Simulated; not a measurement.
# Formation energy of C_S in ZnS

C on an S site (C_S) in ZnS (F4̄3m), in a supercell of 54 atoms. The energies are r²SCAN results of an electronic-structure code. Formation energies are given with chemical potentials of the pure elements. For S that is the S-rich limit. Other conditions shift all charge states alike, by an amount that depends on the compounds of C too. Each straight piece belongs to one charge state, whose charge is the slope; dots mark the transition levels.

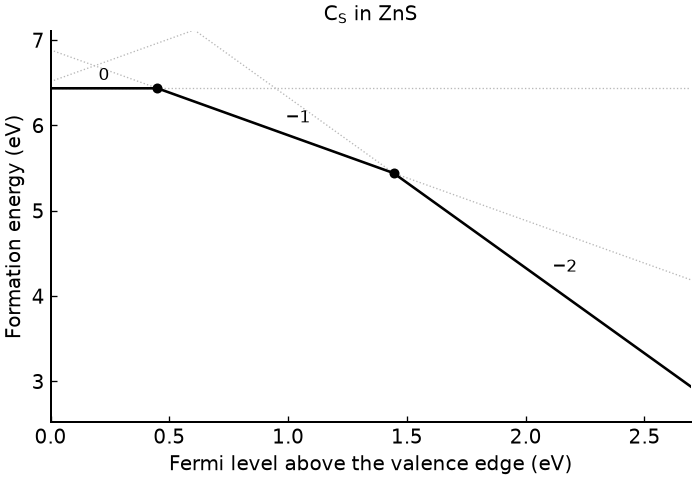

As the Fermi level rises through the gap, the lowest state goes 0 → −1 → −2. The transition levels are ε(0/−1) = 0.45 eV and ε(−1/−2) = 1.44 eV, counted from the valence edge. ε(+1/0) lies less than 0.2 eV outside the gap, too little to rule it out inside.

```
charge state  formation energy at the valence edge (eV)  at the conduction edge (eV)
          +1                                       6.51                         9.21
           0                                       6.44                         6.44
          −1                                       6.89                         4.19
          −2                                       8.33                         2.94
```

Charge states from +1 to −2 were run. Charged states carry corrections for the periodic images and the potential's zero, of up to 1.03 eV. The gap is 2.70 eV in r²SCAN, as a rule still less than the measured one. The chemical potential of C is that of the pure element; where a compound with the host's elements holds it more firmly, the true limit is lower, which raises all these energies alike and leaves the levels alone.

Values given without a source come from calculations.

Wall times in the study that this comes from, which may hold more runs than are used here, all on 4 threads of Arm Neoverse V1, shared host:

| run | level | formula | atoms | charge | k-mesh | cutoff | runs | wall time |
| --- | --- | --- | --- | --- | --- | --- | --- | --- |
| relaxation of atoms | r2SCAN | Zn27CS26 | 54 | -2 | 1×1×1 | 500 eV | 1 | 3.3 min |
| relaxation of atoms | r2SCAN, spin-polarised | Zn27CS26 | 54 | -1 | 1×1×1 | 500 eV | 1 | 17 min |
| relaxation of atoms | r2SCAN | Zn27CS26 | 54 | 0 | 1×1×1 | 500 eV | 1 | 7.3 min |
| relaxation of atoms | r2SCAN, spin-polarised | Zn27CS26 | 54 | 0 | 1×1×1 | 500 eV | 1 | 7.2 min |
| relaxation of atoms | r2SCAN, spin-polarised | Zn27CS26 | 54 | +1 | 1×1×1 | 500 eV | 2 | 7 to 30 min each |
| relaxation of atoms and bands | r2SCAN | ZnS | 2 | 0 | 3×3×3 | 500 eV | 1 | 2.8 s |
| SCF, from a saved state | r2SCAN | Zn27CS26 | 54 | -2 | 2×2×2 | 500 eV | 1 | 3.7 min |
| SCF, from a saved state | r2SCAN | Zn27CS26 | 54 | 0 | 2×2×2 | 500 eV | 5 | 3.3 to 6.6 min each |
| SCF and fields at the nuclei, from a saved state | r2SCAN, spin-polarised | Zn27CS26 | 54 | -1 | 2×2×2 | 500 eV | 1 | 8.1 min |
| SCF and fields at the nuclei, from a saved state | r2SCAN, spin-polarised | Zn27CS26 | 54 | 0 | 2×2×2 | 500 eV | 1 | 8.1 min |
| SCF and fields at the nuclei, from a saved state | r2SCAN, spin-polarised | Zn27CS26 | 54 | +1 | 2×2×2 | 500 eV | 2 | 7.5 to 9.6 min each |
| SCF and bands | r2SCAN | ZnS | 2 | 0 | 6×6×6 | 500 eV | 1 | 2.7 s |
| place-levels (post-processing) | r2SCAN | Zn27CS26 | 54 | 0 | – | – | 1 | 0.66 s |

Each time is that of one step. Some steps read the files of earlier runs, which need not all be listed here.
